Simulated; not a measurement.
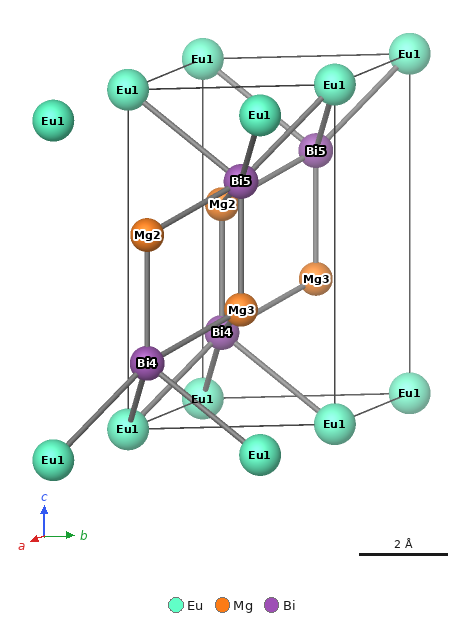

Fig. 1: The input geometry (ball-and-stick view of the cell of the calculation, repeated 2 × 1 × 1, seen slightly off an axis; atoms are numbered from 1 in the order of the input). Near neighbours in the crystal (not all of them lie inside the picture): Eu has 6 Bi at 3.38 Å; Mg has 4 Bi at 2.92 to 2.96 Å; Bi has 3 Eu at 3.38 Å and 4 Mg at 2.92 to 2.96 Å.

**Single-point calculation of EuMg$_{2}$Bi$_{2}$**

- system: EuMg$_{2}$Bi$_{2}$ (P-3m1, 5 atoms in the cell)
- method: DFT PBE+U, scalar-relativistic, plane waves, PAW, Ueff = 6 eV on Eu f, spin-polarised

The structure derives from an entry of the Crystallography Open Database. Figures and captions count atoms from 1; the log counts them from 0 in places.

**What the program printed**
```
Eu: projections on atomic orbitals take those of the free atom [Kr 4d10] 4f7 5s2 5p6 5d0 6s2, of charge +0.00 (hamiltonian.pseudopotentials.projection_atoms); the dataset's partial waves leave at most 1.0e-3 of an orbital's norm unspanned inside its sphere
Mg: projections on atomic orbitals take those of the free atom [He] 2s2 2p6 3s2, of charge +0.00 (hamiltonian.pseudopotentials.projection_atoms); the dataset's partial waves leave at most 2.0e-8 of an orbital's norm unspanned inside its sphere
Bi: projections on atomic orbitals take those of the free atom [Xe 4f14] 5d10 6s2 6p3, of charge +0.00 (hamiltonian.pseudopotentials.projection_atoms); the dataset's partial waves leave at most 4.7e-5 of an orbital's norm unspanned inside its sphere
Engine: dft, aarch64-unknown-linux-gnu
Pseudopotentials: kind: paw
Pseudopotential: Eu, paw, valence charge 17, recommended cutoff 420 eV (normal), Eu.paw
Pseudopotential: Mg, paw, valence charge 10, recommended cutoff 420 eV (normal), Mg.paw
Pseudopotential: Bi, paw, valence charge 15, recommended cutoff 420 eV (normal), Bi.paw
Functional definition: PBE
  parameter kappa = 0.804
  parameter beta = 0.06672455060314922
  exchange = pbe_x(kappa = kappa, mu = beta*pi^2/3)
  correlation = pbe_c(beta = beta)
Crystal: 5 atoms, lattice volume = 154.519 Å³
Basis set: ecut = 420 eV, 3009 PW (Γ), exchange–correlation on 64×64×108 points (8 copies of the dense FFT grid, shifted against one another)
Bands: 45, of which v1, the nominal top of the filled ones, is band 34 counted from 1 (33 counted from 0)
Symmetry: 12 space group operations
Space group: P-3m1 (ITA 164), of the structure as read, at distance tolerance 5.4e-5 Å
Magnetic group: BNS 164.85 (UNI 1315), of the structure as read, at distance tolerance 5.4e-5 Å
k-points: 24 of 144
Non-local potential: Eu, projectors of the file, l = 0: 3, l = 1: 2, l = 2: 2, l = 3: 3
Non-local potential: Mg, projectors of the file, l = 0: 3, l = 1: 2, l = 2: 1
Non-local potential: Bi, projectors of the file, l = 0: 2, l = 1: 2, l = 2: 2, l = 3: 2
PAW form: soft (Blöchl's): semilocal exchange-correlation on the pseudo side does not see the compensation charge
PAW one-centre angular grid: Eu, 590 points (default); XC on 64 Gauss nodes
PAW one-centre angular grid: Mg, 110 points (default); XC on 64 Gauss nodes
PAW one-centre angular grid: Bi, 590 points (default); XC on 64 Gauss nodes
Initial density: read from a saved state, or passed on in memory by an earlier SCF of this step, an earlier step, the calling program or the single point that the run made first
Starting moments: Σ|m| = 7 μB on 1 of 5 sites; this step starts from the density that it was given
Initial wavefunctions: pseudopotential atomic-orbital guess
Functional: x = pbe(κ = 0.804, μ = 0.2195149727645171), c = pbe(β = 0.06672455060314922)
iter 1 solved again at ethr=2.35e-6 eV; its pass at ethr=3.10e-3 eV (dr2=1.58e-3 eV) is discarded
SCF iter   1: F=—  HF=-37409.910901 eV  |F-HF|=—  |Δ(HF+E_count)|=         —  Δρ=3.48e-4 (↑3.48e-4 ↓2.98e-4)  dr2=1.47e-3  dr2_m=3.25e-6  M=7.000 μB ∫|m|=7.223 μB  β_m=0.30  ethr=2.35e-6  ⟨swp⟩=3.2  Hψ=15403  notcnv=0
preconditioner: auto → Resta (q_TF=auto, 2.374 Å⁻¹)  ε∞=4.4  [insulator: Δε(μ)=0.332 eV  Ē_g=7.803 eV  σ=0.050 eV  W_gap=1.00  n_scr=34 (ndim 8)  ℏωp=14.3 eV  f_vac=0.027  D(μ)=0.00/eV (n_scr^D=0)  ε∞_Penn≈4.4]
spin=Collinear: Resta preconditioning applied to the charge; magnetization (m = ρ↑ − ρ↓) channel mixes plain (no charge-response kernel on spin).
SCF iter   2: F=—  HF=-37409.910748 eV  |F-HF|=—  |Δ(HF+E_count)|=   1.53e-4  Δρ=2.68e-4 (↑2.68e-4 ↓2.31e-4)  dr2=8.68e-4  dr2_m=1.69e-6  M=7.000 μB ∫|m|=7.224 μB  β_m=0.65  ethr=2.20e-6  ⟨swp⟩=1.0  Hψ=2162  notcnv=0
SCF iter   3: F=—  HF=-37409.910600 eV  |F-HF|=—  |Δ(HF+E_count)|=   1.49e-4  Δρ=4.17e-5 (↑4.13e-5 ↓4.17e-5)  dr2=1.71e-5  dr2_m=1.70e-8  M=7.000 μB ∫|m|=7.224 μB  β_m=0.81  ethr=1.30e-6  ⟨swp⟩=2.0  Hψ=2696  notcnv=0
SCF iter   4: F=—  HF=-37409.910623 eV  |F-HF|=—  |Δ(HF+E_count)|=   2.34e-5  Δρ=1.70e-5 (↑1.70e-5 ↓1.22e-5)  dr2=2.12e-6  dr2_m=5.13e-8  M=7.000 μB ∫|m|=7.224 μB  β_m=0.90  ethr=2.55e-8  ⟨swp⟩=2.0  Hψ=3079  notcnv=0
SCF iter   5: F=—  HF=-37409.910625 eV  |F-HF|=—  |Δ(HF+E_count)|=   1.58e-6  Δρ=1.65e-5 (↑1.65e-5 ↓3.94e-6)  dr2=5.17e-7  dr2_m=8.35e-8  M=7.000 μB ∫|m|=7.224 μB  β_m=0.73  ethr=3.16e-9  ⟨swp⟩=2.0  Hψ=3440  notcnv=0
SCF iter   6: F=-37409.910624 eV  HF=-37409.910624 eV  |F-HF|=7.14e-8  |Δ(HF+E_count)|=   1.60e-7  Δρ=3.87e-6 (↑3.87e-6 ↓2.77e-6)  dr2=8.99e-8  dr2_m=2.04e-9  M=7.000 μB ∫|m|=7.224 μB  ethr=1.49e-10  ⟨swp⟩=6.9  Hψ=10966  notcnv=0
SCF 1 converged in 6 iterations: F = -37409.910624 eV  dr2 = 8.99e-8
  greatest PAW one-centre occupation: 1.000 electrons in one spin orbital (limit 2), on the Eu atom at site 0 (counted from 0), in its partial waves of l = 0
```

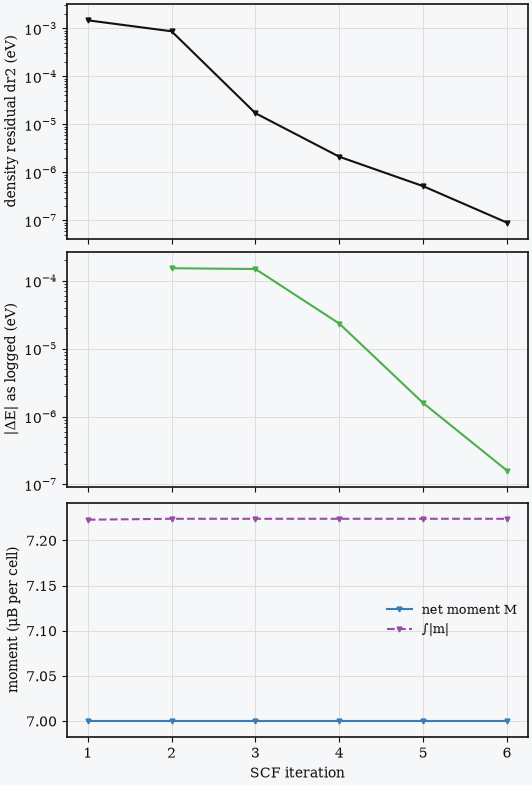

Fig. 2: Convergence of the self-consistent field: density residual dr2, size of the energy change and magnetic moment against the SCF iteration. The residual falls at every step. The net moment stays at 7.0 μB per cell.

```
SCF converged after 6 iterations
Magnetization: 7.0000 μB (37.0000 up, 30.0000 down)
Absolute magnetization: 7.2250 μB (∫|ρ↑−ρ↓|, with the PAW one-centre terms)
Spin contamination: 0.0130 ħ² per cell (⟨S²⟩ above its minimum at these occupations)
Per-site moments (μB) at R_I (Å): [(6.955780831333209, 1.394292932455002), (-0.010253917491163026, 1.203385788769975), (-0.01025391749116359, 1.2033857887699753), (-0.020707435016654598, 1.2033857887699753), (-0.020707435016654608, 1.203385788769975)]
Free energy (F): -37409.910624 eV
Harris-Foulkes:  -37409.910624 eV  (|F-HF|=7.14e-8)
Internal energy: -37409.910624 eV  (E = F + TS)
E sigma→0 (E₀):  -37409.910624 eV
Fermi energy:    8.679936 eV
--- Per-component energies (eV) ---
  E_band       = -970.724375
  E_kinetic    = 1109.884068
  E_local      = -8664.423679  (includes V_loc(G=0)·N_el)
  E_nonlocal   = 1787.011472
  E_hartree    = 3120.153004
  E_xc         = -535.641888
  E_vxc        = -564.144523  (∫ρ·V_xc dr)
  E_hubbard    = 0.064760  (on-site DFT+U / exact-exchange correction)
  E_vhub       = -20.857295  (the Hubbard potential's part of the band-sum identity)
  E_paw        = -28305.543794  (= ΣΔE_a)
  E_vpaw       = -858.500466  (= ΣTr[D̂ρ^β])
  E_aug_tail   = -0.000880  (compensation charges beyond the density's cutoff)
  E_ewald      = -5921.413687
  E_smearing   = -0.000000  (= −TS)
  E_closure    = -0.000000  (closes the sum)
  Σ components = -37409.910624   (vs F -37409.910624, Δ=0.00e0)
--- Forces (eV/Å), atoms counted from 1 ---
  atom   1  Eu     0.00000000    -0.00000000     0.00000000
  atom   2  Mg    -0.00000000     0.00000000    -0.00830830
  atom   3  Mg     0.00000000     0.00000000     0.00830830
  atom   4  Bi     0.00000000     0.00000000    -0.09961548
  atom   5  Bi     0.00000000     0.00000000     0.09961548
  max |Σ_I F_I| component: 2.78e-17 eV/Å
--- Stress (GPa, compression-positive) ---
        1.661735       0.000000       0.000000
        0.000000       1.661735       0.000000
        0.000000       0.000000       1.407965
  P = ⅓ Tr σ = 1.5771 GPa (15.771 kbar)
--- Band table (eV; the first three rows and the last of 48) ---
  k-point 0 ↑: bands = ["-67.8824", "-67.8819", "-34.6381", "-34.6381", "-34.6362", "-34.6349", "-34.6349", "-34.6329", "-32.3387", "-13.5718", "-13.5718", "-13.5636", "-13.5636", "-13.5472", "-13.5469", "-13.5260", "-13.5260", "-13.5238", "-13.5238", "-11.2445", "-11.1774", "-11.1774", "-2.6053", "-1.9084", "4.1821", "6.0190", "6.0384", "6.0384", "6.0963", "6.1315", "6.1315", "6.1736", "7.0847", "7.0847", "8.4693", "8.4693", "8.5111", "8.8488", "9.3989", "10.2049", "10.5316", "10.5316", "11.1847", "11.1847", "12.1815"]
  k-point 1 ↑: bands = ["-67.8824", "-67.8819", "-34.6381", "-34.6381", "-34.6363", "-34.6349", "-34.6349", "-34.6329", "-32.3386", "-13.5731", "-13.5731", "-13.5623", "-13.5623", "-13.5473", "-13.5467", "-13.5260", "-13.5260", "-13.5238", "-13.5238", "-11.2447", "-11.1774", "-11.1774", "-2.5183", "-2.0263", "4.4976", "6.0104", "6.0313", "6.0313", "6.0934", "6.1324", "6.1324", "6.1736", "7.1471", "7.1974", "7.1974", "8.2218", "8.2218", "9.3318", "9.8716", "10.4575", "10.4575", "10.8730", "11.5822", "11.5822", "12.5282"]
  k-point 2 ↑: bands = ["-67.8824", "-67.8819", "-34.6381", "-34.6381", "-34.6363", "-34.6349", "-34.6349", "-34.6329", "-32.3386", "-13.5742", "-13.5742", "-13.5612", "-13.5612", "-13.5474", "-13.5466", "-13.5260", "-13.5260", "-13.5238", "-13.5238", "-11.2448", "-11.1775", "-11.1775", "-2.3225", "-2.2520", "5.0319", "5.9140", "6.0246", "6.0246", "6.0822", "6.1332", "6.1332", "6.1736", "6.3119", "7.3713", "7.3713", "7.9362", "7.9362", "9.2911", "10.1521", "10.3793", "10.3793", "11.7595", "12.3838", "12.3838", "12.6192"]
  k-point 23 ↓: bands = ["-67.8847", "-67.8847", "-34.6416", "-34.6409", "-34.6409", "-34.6374", "-34.6360", "-34.6360", "-29.1885", "-13.5718", "-13.5699", "-13.5699", "-13.5639", "-13.5488", "-13.5488", "-13.5304", "-13.5304", "-13.5297", "-13.5296", "-8.9035", "-8.9035", "-8.8740", "-1.8306", "-1.8306", "4.7030", "4.7030", "5.7086", "5.8664", "7.0302", "7.0302", "10.2676", "10.2676", "11.7072", "11.8400", "12.8688", "12.8688", "12.9855", "12.9855", "13.8229", "13.8629", "14.8039", "14.8039", "15.9911", "15.9911", "16.4601"]
Occupation matrices written to [file]
--- Löwdin populations: 5 sites ---
  site symbol       q [e]    m [muB]
     0     Eu     16.8498     7.1139
     1     Mg      8.6901    -0.0065
     2     Mg      8.6901    -0.0065
     3     Bi     16.2061    -0.0495
     4     Bi     16.2061    -0.0495
  spilling = 0.005341 (of n_electrons = 67.000000)
--- Occupation matrices: 1 shell (run DFT+U table (all-electron-ortho-atomic); ε = 2.47e-4) ---
  Eu0 f_4F: site group D3d (-3m)
  Eu0 f_4F up     Tr n = 6.9870  λ = 0.997 0.997 0.998 0.999 0.999 0.999 0.999  [2× z(x2-y2) 0.34 Eu(1.00) | y(3x2-y2) 0.83 A2u(1.00) | 4× x(x2-3y2) 0.25 Eu(0.50)]
  Eu0 f_4F dn     Tr n = 0.0086  λ = 0.000 0.001 0.001 0.001 0.002 0.002 0.002  [z3 0.51 A2u(1.00) | 3× x(x2-3y2) 0.33 Eu(0.67) | 3× z(x2-y2) 0.30 Eu(0.67)]
  Tr n, λ and their labels are of the run-group-symmetrised matrices; stabiliser: 12 of 24 elements of G0×{1,Θ} (closed), max defect 1.9e-15 at τ = 5.2e-5
```

**File populations.tsv**
```
# site	symbol	l	j	q_up	q_dn
# orbitals = lowdin
# n_electrons = 67.000000
# spilling = 0.005341
# projection_atom_Eu: [Kr 4d10] 4f7 5s2 5p6 5d0 6s2
# projection_atom_Mg: [He] 2s2 2p6 3s2
# projection_atom_Bi: [Xe 4f14] 5d10 6s2 6p3
0	Eu	0_5S	-	0.987739	0.990829
0	Eu	0_6S	-	0.222834	0.199906
0	Eu	1_5P	-	2.995497	2.991144
0	Eu	2_5D	-	0.787490	0.674997
0	Eu	3_4F	-	6.988299	0.011076
1	Mg	0_2S	-	0.998118	0.998093
1	Mg	0_3S	-	0.343728	0.350225
1	Mg	1_2P	-	2.999952	2.999954
2	Mg	0_2S	-	0.998118	0.998093
2	Mg	0_3S	-	0.343728	0.350225
2	Mg	1_2P	-	2.999952	2.999954
3	Bi	0_6S	-	0.873892	0.875926
3	Bi	1_6P	-	2.208088	2.255743
3	Bi	2_5D	-	4.996309	4.996159
4	Bi	0_6S	-	0.873892	0.875926
4	Bi	1_6P	-	2.208088	2.255743
4	Bi	2_5D	-	4.996309	4.996159
```

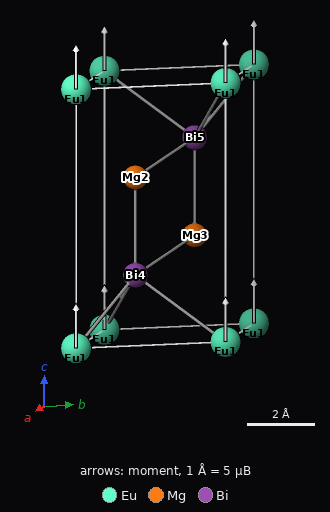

Fig. 3: Magnetic moments of the sites as white arrows (ball-and-stick view of the cell of the calculation, seen slightly off an axis; atoms are numbered from 1 in the order of the input); small moments hardly show. The run is collinear, so the axis drawn is arbitrary. Site moments: Eu1 (6.96 μB). They are counted near the atoms and needn't add up to the moment of the cell.

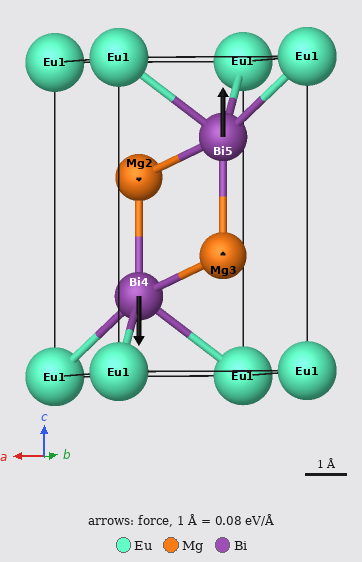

Fig. 4: Forces on the atoms as black arrows (ball-and-stick view of the cell of the calculation, seen at an oblique angle; atoms are numbered from 1 in the order of the input). The largest act on Bi4, Bi5 (0.10 eV/Å). The geometry is not a stationary point of this energy.

This output came from the following input.

**Input**
```yaml
crystal:
  lattice:
    - [4.7716, 0.0, 0.0]
    - [-2.3858, 4.1323268167, 0.0]
    - [0.0, 0.0, 7.8365]
  atoms:
    - { symbol: Eu, position: [0.0, 0.0, 0.0], spin: 7.0 }
    - { symbol: Mg, position: [0.6666666667, 0.3333333333, 0.6276] }
    - { symbol: Mg, position: [0.3333333333, 0.6666666667, 0.3724] }
    - { symbol: Bi, position: [0.6666666667, 0.3333333333, 0.24992] }
    - { symbol: Bi, position: [0.3333333333, 0.6666666667, 0.75008] }
basis:
  ecutwfc: 420
  ecutrho_ratio: 4
kpoints:
  mp_grid: { grid: [6, 6, 4] }
hamiltonian:
  xc: pbe
  hubbard: { sites: [{ species: Eu, l: f, u_eff: 6.0 }] }
scf:
  occupations: { method: gaussian, width: 0.05 }
  lower_state_search: "off"
output:
  forces: true
  stress: true
  eigenvalues: true
  populations: true
  hubbard: { sites: [{ species: Eu, l: f }] }
magnetization:
  spin_polarized: true
checkpoint:
  read: start.run
  write: ck
  compress: false
  write_wavefunctions: false
  write_every: 100000
```

Launch command:
```bash
dft run input.yaml --threads 4 --pin off --max-ram 10240MiB --backend cpu --events-out ev --progress --plain --runs-dir out
```

**Summary**

```csv
quantity,value
outcome,converged
space group (tolerance 0.01 Å),P-3m1 (164)
electrons treated,67
free energy,−37409.9106 eV
Fermi energy,8.680 eV
gap on the k-point mesh,0.34 eV
net moment of the cell,7.00 μB
integrated absolute moment,7.22 μB
pressure,1.58 GPa
largest force (length of the vector),0.100 eV/Å
hardware,"4 threads of Arm Neoverse V1, 24 GiB of memory available, shared host"
wall time,7 s (CPU time 26 s)
peak memory,0.75 GiB
```

**Remarks**

DFT+U on an f shell has many self-consistent states, and spin–orbit coupling is left out here.
